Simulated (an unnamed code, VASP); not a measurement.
**TlBr in two plane-wave programs**

One calculation is typed for both programs; each brings its own data sets and cutoff. How far apart do they land? The cell comes out of the VASP series on this material, whose earlier steps may have relaxed, scaled or displaced it; both programs get it as it stands.

Calculated with the unnamed code; plane waves, with VASP 6.6.1 beside it; zone-centre phonons at PBE.

## Step 1: The structure

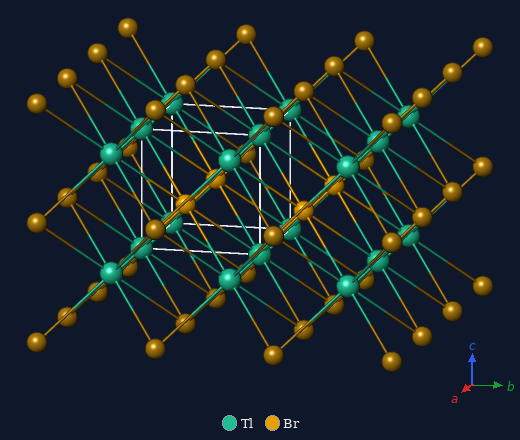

The starting structure, seen slightly off an axis (thallium teal, bromine orange). 2×2×1 cells are drawn. Some periodic images of atoms are drawn too.

## Step 2: VASP: zone-centre phonons, PBE

Second derivatives magnify differences that forces hide, and they need a tight electronic threshold.

Lines of VASP's logs that name or quote its potential files are left out.

File INCAR:

```
SYSTEM = TlBr
PREC = Accurate
ENCUT = 400
EDIFF = 1E-08
NELM = 100
ISMEAR = 0
SIGMA = 0.02
LREAL = .FALSE.
ALGO = Normal
GGA = PE
NBANDS = 16
LORBIT = 11
LWAVE = .FALSE.
LCHARG = .FALSE.
KPAR = 4
IBRION = 8
LEPSILON = .TRUE.
```

File POSCAR:

```
TlBr
1.0
    3.9800000000      0.0000000000      0.0000000000
    0.0000000000      3.9800000000      0.0000000000
    0.0000000000      0.0000000000      3.9800000000
Tl Br
1 1
Direct
    0.0000000000      0.0000000000      0.0000000000
    0.5000000000      0.5000000000      0.5000000000
```

File KPOINTS:

```
Automatic mesh
0
Gamma
10 10 10
0 0 0
```

The projector-augmented-wave data sets are Tl_d and Br (PBE family, release 64).

Command:

```sh
mpirun -np 4 vasp_std
```

Numbers of over 12 decimals in the logs are rounded to 6 here.

The program printed:

```text
[banner, memory and clock lines left out]
running    4 mpi-ranks, on    1 nodes
 distrk:  each k-point on    1 cores,    4 groups
 distr:  one band on    1 cores,    1 groups

 POSCAR found type information on POSCAR TlBr
 POSCAR found :  2 types and       2 ions
 LDA part: xc-table for (Slater+PW92), standard interpolation
 POSCAR, INCAR and KPOINTS ok, starting setup
 FFT: planning ... GRIDC
 FFT: planning ... GRID_SOFT
 FFT: planning ... GRID
 WAVECAR not read
 entering main loop
       N       E                     dE             d eps       ncg     rms          rms(c)
DAV:   1     0.819422829582E+02    0.81942E+02   -0.85132E+03  1880   0.871E+02
DAV:   2    -0.306026140693E+01   -0.85003E+02   -0.81743E+02  2312   0.203E+02
DAV:   3    -0.578533875509E+01   -0.27251E+01   -0.27218E+01  2032   0.333E+01
DAV:   4    -0.579892148641E+01   -0.13583E-01   -0.13582E-01  2408   0.288E+00
DAV:   5    -0.579906121328E+01   -0.13973E-03   -0.13973E-03  2104   0.268E-01    0.279E+00
DAV:   6    -0.555707009801E+01    0.24199E+00   -0.38733E-01  1952   0.318E+00    0.163E+00
DAV:   7    -0.553201801242E+01    0.25052E-01   -0.12333E-01  2008   0.158E+00    0.868E-01
DAV:   8    -0.553275344187E+01   -0.73543E-03   -0.16685E-02  2016   0.856E-01    0.166E-01
DAV:   9    -0.553247598741E+01    0.27745E-03   -0.12913E-03  2168   0.201E-01    0.732E-02
DAV:  10    -0.553260330813E+01   -0.12732E-03   -0.28345E-04  1992   0.894E-02    0.216E-02
DAV:  11    -0.553260253020E+01    0.77793E-06   -0.31098E-05  2184   0.379E-02    0.629E-03
DAV:  12    -0.553260290983E+01   -0.37963E-06   -0.31403E-06  2008   0.895E-03    0.236E-03
DAV:  13    -0.553260294757E+01   -0.37742E-07   -0.20476E-07  2208   0.262E-03    0.921E-04
DAV:  14    -0.553260298377E+01   -0.36202E-07   -0.29864E-08  2096   0.979E-04    0.200E-04
DAV:  15    -0.553260299635E+01   -0.12573E-07   -0.10747E-09  1120   0.168E-04    0.122E-04
DAV:  16    -0.553260300030E+01   -0.39565E-08   -0.19098E-10  1056   0.865E-05
   1 F= -.55326030E+01 E0= -.55326030E+01  d E =-.647266E-24
 Linear response reoptimize wavefunctions to high precision
DAV:   1    -0.553260300071E+01   -0.41177E-09   -0.32574E-11  1192   0.426E-05
DAV:   2    -0.553260300071E+01    0.47748E-11   -0.88438E-12  1008   0.153E-05
 Linear response G [H, r] |phi>, progress :
  Direction:   1
       N       E                     dE             d eps       ncg     rms
RMM:   1    -0.911051211308E+02   -0.91105E+02    0.64500E+01  3209   0.794E+01
RMM:   2    -0.832811821326E+02    0.78239E+01   -0.59462E+00  2913   0.120E+01
RMM:   3    -0.833184908080E+02   -0.37309E-01   -0.10676E-01  3065   0.153E+00
RMM:   4    -0.833193638326E+02   -0.87302E-03   -0.38985E-03  3210   0.216E-01
RMM:   5    -0.833193433598E+02    0.20473E-04   -0.15336E-04  3288   0.429E-02
RMM:   6    -0.833193447656E+02   -0.14059E-05   -0.14168E-05  3334   0.855E-03
RMM:   7    -0.833193443517E+02    0.41390E-06    0.26045E-06  3169   0.224E-03
RMM:   8    -0.833193443100E+02    0.41767E-07    0.17295E-06  2531   0.731E-04
RMM:   9    -0.833193442965E+02    0.13483E-07   -0.14096E-05  2107   0.446E-04
RMM:  10    -0.833193443116E+02   -0.15119E-07   -0.52991E-06  1913   0.386E-04
RMM:  11    -0.833193444208E+02   -0.10920E-06   -0.34388E-05  1751   0.372E-04
RMM:  12    -0.833193444593E+02   -0.38492E-07   -0.57348E-05  1651   0.374E-04
RMM:  13    -0.833193444034E+02    0.55842E-07   -0.55035E-05  1570   0.371E-04
 Linear response G [H, r] |phi>, progress :
  Direction:   2
       N       E                     dE             d eps       ncg     rms
RMM:   1    -0.895038371680E+02   -0.89504E+02   -0.14668E+01  3220   0.768E+01
RMM:   2    -0.853566859478E+02    0.41472E+01   -0.42147E+00  2915   0.109E+01
RMM:   3    -0.853946460824E+02   -0.37960E-01   -0.56921E-02  3054   0.126E+00
RMM:   4    -0.853952754939E+02   -0.62941E-03   -0.17120E-03  3231   0.162E-01
RMM:   5    -0.853952657798E+02    0.97142E-05   -0.10640E-04  3279   0.303E-02
RMM:   6    -0.853952617791E+02    0.40006E-05    0.14926E-06  3319   0.571E-03
RMM:   7    -0.853952622642E+02   -0.48503E-06    0.17033E-06  3193   0.140E-03
RMM:   8    -0.853952623204E+02   -0.56246E-07   -0.50481E-06  2466   0.387E-04
RMM:   9    -0.853952622686E+02    0.51796E-07   -0.77212E-06  1985   0.205E-04
RMM:  10    -0.853952621967E+02    0.71916E-07   -0.10356E-05  1855   0.162E-04
RMM:  11    -0.853952623041E+02   -0.10735E-06   -0.85622E-06  1718   0.156E-04
RMM:  12    -0.853952622759E+02    0.28195E-07   -0.10974E-05  1613   0.155E-04
RMM:  13    -0.853952622958E+02   -0.19934E-07   -0.10401E-05  1515   0.155E-04
 Linear response G [H, r] |phi>, progress :
  Direction:   3
       N       E                     dE             d eps       ncg     rms
RMM:   1    -0.902073206476E+02   -0.90207E+02   -0.48998E+01  3135   0.772E+01
RMM:   2    -0.884219469009E+02    0.17854E+01   -0.31308E+00  2918   0.103E+01
RMM:   3    -0.884457225098E+02   -0.23776E-01   -0.38493E-02  2990   0.113E+00
[...]
Linear response to external field (no local field effect), progress :
  Direction:   1
       N       E                     dE             d eps       ncg     rms          rms(c)
RMM:   1    -0.918512281117E+00   -0.91851E+00   -0.41156E+00  3564   0.367E+00
RMM:   2    -0.949756045127E+00   -0.31244E-01   -0.18050E-02  2919   0.644E-01
[...]
RMM:   9    -0.973111509320E+00    0.23247E-05   -0.16062E-07  6828   0.179E-03    0.392E-04
RMM:  10    -0.973114726024E+00   -0.32167E-05   -0.49785E-08  6803   0.681E-04    0.172E-04
RMM:  11    -0.973114775712E+00   -0.49687E-07   -0.14241E-07  6337   0.161E-04    0.284E-05
RMM:  12    -0.973114531464E+00    0.24425E-06   -0.17942E-08  3547   0.457E-05    0.142E-05
RMM:  13    -0.973114569648E+00   -0.38184E-07    0.17802E-08  2272   0.428E-05    0.198E-06
 change of polarisation eV/A/(eV/A) component  1 :     1.756     0.172    -0.067
 dielectric tensor                  component  1 :     6.041     0.494    -0.193
 Linear response to external field, progress :
  Direction:   2
       N       E                     dE             d eps       ncg     rms          rms(c)
RMM:   1    -0.929046948005E+00   -0.92905E+00   -0.39688E+00  7931   0.364E+00
RMM:   2    -0.965784018563E+00   -0.36737E-01   -0.15043E-02  6576   0.584E-01    0.184E+00
RMM:   3    -0.904724216624E+00    0.61060E-01   -0.78925E-02  5753   0.163E+00    0.941E-01
RMM:   4    -0.941503089556E+00   -0.36779E-01   -0.62078E-02  6421   0.139E+00    0.279E-01
RMM:   5    -0.969708377264E+00   -0.28205E-01   -0.17663E-03  6469   0.300E-01    0.418E-02
RMM:   6    -0.970669531716E+00   -0.96115E-03   -0.30139E-05  6734   0.335E-02    0.225E-02
RMM:   7    -0.973056927839E+00   -0.23874E-02   -0.20737E-05  6438   0.302E-02    0.509E-03
RMM:   8    -0.973113916685E+00   -0.56989E-04   -0.19699E-06  6507   0.651E-03    0.132E-03
RMM:   9    -0.973111511627E+00    0.24051E-05   -0.18466E-07  6839   0.179E-03    0.392E-04
RMM:  10    -0.973114723243E+00   -0.32116E-05   -0.14503E-07  6782   0.681E-04    0.172E-04
RMM:  11    -0.973114781078E+00   -0.57835E-07   -0.20867E-07  6315   0.161E-04    0.284E-05
RMM:  12    -0.973114536633E+00    0.24445E-06   -0.28434E-08  3612   0.456E-05    0.142E-05
RMM:  13    -0.973114576502E+00   -0.39869E-07    0.11342E-08  2312   0.428E-05    0.197E-06
 change of polarisation eV/A/(eV/A) component  2 :     0.172     1.756    -0.068
 dielectric tensor                  component  2 :     0.495     6.041    -0.194
 Linear response to external field, progress :
  Direction:   3
       N       E                     dE             d eps       ncg     rms          rms(c)
RMM:   1    -0.929043380960E+00   -0.92904E+00   -0.39688E+00  7933   0.364E+00
RMM:   2    -0.965784029724E+00   -0.36741E-01   -0.15049E-02  6577   0.584E-01    0.184E+00
RMM:   3    -0.904725646228E+00    0.61058E-01   -0.78937E-02  5749   0.163E+00    0.942E-01
RMM:   4    -0.941502674978E+00   -0.36777E-01   -0.62072E-02  6421   0.139E+00    0.279E-01
RMM:   5    -0.969707370167E+00   -0.28205E-01   -0.17661E-03  6458   0.300E-01    0.418E-02
RMM:   6    -0.970668692412E+00   -0.96132E-03   -0.30147E-05  6733   0.336E-02    0.225E-02
RMM:   7    -0.973057157414E+00   -0.23885E-02   -0.20735E-05  6447   0.302E-02    0.510E-03
RMM:   8    -0.973113816280E+00   -0.56659E-04   -0.19657E-06  6513   0.650E-03    0.132E-03
RMM:   9    -0.973111502110E+00    0.23142E-05   -0.18150E-07  6812   0.178E-03    0.393E-04
RMM:  10    -0.973114725425E+00   -0.32233E-05   -0.97237E-08  6791   0.681E-04    0.172E-04
RMM:  11    -0.973114782860E+00   -0.57434E-07    0.22185E-07  6318   0.161E-04    0.285E-05
RMM:  12    -0.973114540370E+00    0.24249E-06   -0.18133E-08  3538   0.456E-05    0.142E-05
RMM:  13    -0.973114574071E+00   -0.33701E-07    0.22665E-08  2322   0.428E-05    0.198E-06
 change of polarisation eV/A/(eV/A) component  3 :     0.070     0.035     1.756
 dielectric tensor                  component  3 :     0.200     0.101     6.041
 Linear response DOF=           2
 Linear response progress:
  Degree of freedom:   1/  2
       N       E                     dE             d eps       ncg     rms          rms(c)
RMM:   1    -0.339902210568E+00   -0.33990E+00   -0.25301E-01  6415   0.355E+00
RMM:   2    -0.340995451079E+00   -0.10932E-02   -0.27120E-03  6168   0.396E-01    0.308E-02
RMM:   3    -0.340767890429E+00    0.22756E-03   -0.48019E-05  7007   0.496E-02    0.166E-02
RMM:   4    -0.340459848883E+00    0.30804E-03   -0.64574E-06  6659   0.174E-02    0.275E-03
RMM:   5    -0.340452737246E+00    0.71116E-05   -0.10463E-07  7266   0.235E-03    0.136E-03
RMM:   6    -0.340461704346E+00   -0.89671E-05   -0.12338E-07  6785   0.245E-03    0.434E-04
RMM:   7    -0.340463185298E+00   -0.14810E-05   -0.38466E-09  7304   0.393E-04    0.185E-04
RMM:   8    -0.340464622282E+00   -0.14370E-05   -0.22082E-09  6829   0.302E-04    0.291E-05
RMM:   9    -0.340464411728E+00    0.21055E-06   -0.75486E-11  7652   0.407E-05    0.112E-05
RMM:  10    -0.340464394540E+00    0.17188E-07   -0.19610E-10  7176   0.190E-05    0.340E-06
RMM:  11    -0.340464395673E+00   -0.11324E-08   -0.70702E-11  7580   0.483E-06    0.698E-07
 first order change of Fermi-energy   0.80344E-04
 force on displaced ion       1 direction 1 :  -0.302  -0.000   0.000
 Born effective charge ion    1 direction 1 :   2.106   0.000   0.000
 Linear response progress:
  Degree of freedom:   2/  2
       N       E                     dE             d eps       ncg     rms          rms(c)
RMM:   1    -0.142018451716E+00   -0.14202E+00    0.92830E-02  8072   0.151E+00
RMM:   2    -0.141484474167E+00    0.53398E-03   -0.16192E-03  6354   0.201E-01    0.467E-02
RMM:   3    -0.141854562023E+00   -0.37009E-03   -0.38757E-05  6496   0.300E-02    0.258E-02
RMM:   4    -0.142314913833E+00   -0.46035E-03   -0.25033E-05  6236   0.262E-02    0.593E-03
RMM:   5    -0.142366354509E+00   -0.51441E-04   -0.15811E-06  6588   0.850E-03    0.267E-03
RMM:   6    -0.142351444321E+00    0.14910E-04   -0.35314E-08  6768   0.106E-03    0.135E-03
RMM:   7    -0.142351515683E+00   -0.71362E-07   -0.24267E-08  6389   0.949E-04    0.251E-04
RMM:   8    -0.142348816874E+00    0.26988E-05   -0.68997E-10  6762   0.169E-04    0.726E-05
RMM:   9    -0.142348105458E+00    0.71142E-06    0.25485E-10  6671   0.750E-05    0.220E-05
RMM:  10    -0.142348081844E+00    0.23614E-07    0.16140E-09  6623   0.208E-05    0.477E-06
RMM:  11    -0.142348097094E+00   -0.15249E-07   -0.62586E-09  6067   0.614E-06    0.146E-06
RMM:  12    -0.142348105301E+00   -0.82073E-08    0.86590E-09  5518   0.265E-06    0.291E-07
 first order change of Fermi-energy   0.11567E-02
 force on displaced ion       2 direction 1 :  -0.280  -0.000   0.000
 Born effective charge ion    2 direction 1 :  -2.106   0.000   0.000
 Born effective charges drift removed
 Linear response finished
```

Parts of OUTCAR (step 2):

```text
ion  position               nearest neighbor table
   1  0.000  0.000  0.000-   2 3.45   2 3.45   2 3.45   2 3.45   2 3.45   2 3.45   2 3.45   2 3.45

  LATTYP: Found a simple cubic cell.
 ALAT       =     3.9800000000

 Subroutine GETGRP returns: Found 48 space group operations
 (whereof 48 operations were pure point group operations)

The static configuration has the point symmetry O_h .

 Found     56 irreducible k-points:

   k-points           NKPTS =     56   k-points in BZ     NKDIM =     56   number of bands    NBANDS=     16

   dimension x,y,z NGX =    28 NGY =   28 NGZ =   28
   dimension x,y,z NGXF=    56 NGYF=   56 NGZF=   56

   ENCUT  =  400.0 eV  29.40 Ry    5.42 a.u.   6.49  6.49  6.49*2*pi/ulx,y,z

   NELECT =      20.0000    total number of electrons

 k-points in reciprocal lattice and weights: Automatic mesh
   0.00000000  0.00000000  0.00000000       0.001
   0.10000000  0.00000000  0.00000000       0.006
   0.20000000  0.00000000  0.00000000       0.006
   0.30000000  0.00000000  0.00000000       0.006
   0.40000000  0.00000000  0.00000000       0.006
   0.50000000  0.00000000  0.00000000       0.003
   0.10000000  0.10000000  0.00000000       0.012
   0.20000000  0.10000000  0.00000000       0.024
   0.30000000  0.10000000  0.00000000       0.024
[...]
0.50000000  0.50000000  0.40000000       0.006
   0.50000000  0.50000000  0.50000000       0.001

 average (electrostatic) potential at core
       1 -85.8348       2 -61.9375

  Total        0.4523032      0.4523032      0.4523032      0.0000000      0.0000000     -0.0000000
  in kB       11.4945257     11.4945257     11.4945257      0.0000000      0.0000000     -0.0000000
  external PRESSURE =      11.4945257 kB  Pullay stress =       0.0000000 kB

  energy-cutoff  :      400.00
  volume of cell :       63.04
      direct lattice vectors                 reciprocal lattice vectors
     3.980000000  0.000000000  0.000000000     0.251256281  0.000000000  0.000000000
     0.000000000  3.980000000  0.000000000     0.000000000  0.251256281  0.000000000
     0.000000000  0.000000000  3.980000000     0.000000000  0.000000000  0.251256281

 POSITION                                       TOTAL-FORCE (eV/Angst)
 -----------------------------------------------------------------------------------
      0.00000      0.00000      0.00000         0.000000      0.000000      0.000000
      1.99000      1.99000      1.99000         0.000000      0.000000      0.000000
 -----------------------------------------------------------------------------------
    total drift:                               -0.000000      0.000000      0.000000

 MACROSCOPIC STATIC DIELECTRIC TENSOR (including local field effects in DFT)
 ------------------------------------------------------
           6.041065     0.000000    -0.000000
          -0.000000     6.041065    -0.000000
           0.000000     0.000000     6.041065
 ------------------------------------------------------

 PIEZOELECTRIC TENSOR (including local field effects)  for field in x, y, z        (C/m^2)
          XX          YY          ZZ          XY          YZ          ZX
  --------------------------------------------------------------------------------
  x     0.00000     0.00000     0.00000     0.00000     0.00000     0.00000
  y     0.00000     0.00000     0.00000     0.00000     0.00000     0.00000
  z     0.00000     0.00000     0.00000     0.00000     0.00000     0.00000

 BORN EFFECTIVE CHARGES (including local field effects) (in |e|, cummulative output)
 ---------------------------------------------------------------------------------
 ion    1
    1     2.10629     0.00000    -0.00000
    2     0.00000     2.10629     0.00000
    3     0.00000     0.00000     2.10629
 ion    2
    1    -2.10629    -0.00000     0.00000
    2    -0.00000    -2.10629     0.00000
    3    -0.00000    -0.00000    -2.10629

 Eigenvectors and eigenvalues of the dynamical matrix
 ----------------------------------------------------

   1 f  =    1.103108 THz     6.931034 2PiTHz   36.795733 cm-1     4.562087 meV
             X         Y         Z           dx          dy          dz
      0.000000  0.000000  0.000000     0.000000   -0.000000   -0.545157
      1.990000  1.990000  1.990000     0.000000    0.000000    0.838334

   2 f  =    1.103108 THz     6.931034 2PiTHz   36.795733 cm-1     4.562087 meV
             X         Y         Z           dx          dy          dz
      0.000000  0.000000  0.000000     0.545157   -0.000000    0.000000
      1.990000  1.990000  1.990000    -0.838334   -0.000000    0.000000

   3 f  =    1.103108 THz     6.931034 2PiTHz   36.795733 cm-1     4.562087 meV
             X         Y         Z           dx          dy          dz
      0.000000  0.000000  0.000000     0.000000    0.545157   -0.000000
      1.990000  1.990000  1.990000     0.000000   -0.838334    0.000000

   4 f/i=    0.019622 THz     0.123286 2PiTHz    0.654504 cm-1     0.081148 meV
             X         Y         Z           dx          dy          dz
      0.000000  0.000000  0.000000    -0.838053    0.021686   -0.000000
      1.990000  1.990000  1.990000    -0.544975    0.014102    0.000000

   5 f/i=    0.019622 THz     0.123286 2PiTHz    0.654504 cm-1     0.081148 meV
             X         Y         Z           dx          dy          dz
      0.000000  0.000000  0.000000     0.000000   -0.000000   -0.838334
      1.990000  1.990000  1.990000     0.000000    0.000000   -0.545157

   6 f/i=    0.019622 THz     0.123286 2PiTHz    0.654504 cm-1     0.081148 meV
             X         Y         Z           dx          dy          dz
      0.000000  0.000000  0.000000    -0.021686   -0.838053    0.000000
      1.990000  1.990000  1.990000    -0.014102   -0.544975    0.000000

 MACROSCOPIC STATIC DIELECTRIC TENSOR IONIC CONTRIBUTION
 ------------------------------------------------------
          43.743302     0.000000    -0.000000
           0.000000    43.743302     0.000000
          -0.000000     0.000000    43.743302
 ------------------------------------------------------

 ELASTIC MODULI CONTR FROM IONIC RELAXATION (kBar)
 Direction    XX          YY          ZZ          XY          YZ          ZX
 --------------------------------------------------------------------------------
 XX           0.0000      0.0000      0.0000      0.0000      0.0000      0.0000
 YY           0.0000      0.0000      0.0000      0.0000      0.0000      0.0000
 ZZ           0.0000      0.0000      0.0000      0.0000      0.0000      0.0000
 XY           0.0000      0.0000      0.0000      0.0000      0.0000      0.0000
 YZ           0.0000      0.0000      0.0000      0.0000      0.0000      0.0000
 ZX           0.0000      0.0000      0.0000      0.0000      0.0000      0.0000
 --------------------------------------------------------------------------------

 PIEZOELECTRIC TENSOR IONIC CONTR  for field in x, y, z        (C/m^2)
          XX          YY          ZZ          XY          YZ          ZX
  --------------------------------------------------------------------------------
  x     0.00000     0.00000     0.00000     0.00000     0.00000     0.00000
  y     0.00000     0.00000     0.00000     0.00000     0.00000     0.00000
  z     0.00000     0.00000     0.00000     0.00000     0.00000     0.00000
```

(Part 1 of 2 ends here.)

[Lines on the potential files, build, host, timing and source positions are cut from VASP's logs without a mark.]

[Logs are printed without paths, hosts, clocks, repeated set-up lines and the standing remarks that a program may print on its own settings, such as how far it seeks lower states.]

[Hosts, paths, dates, database ids (printed as entryN), source tags and the programs' standing remarks are cut or masked in the printed files.]
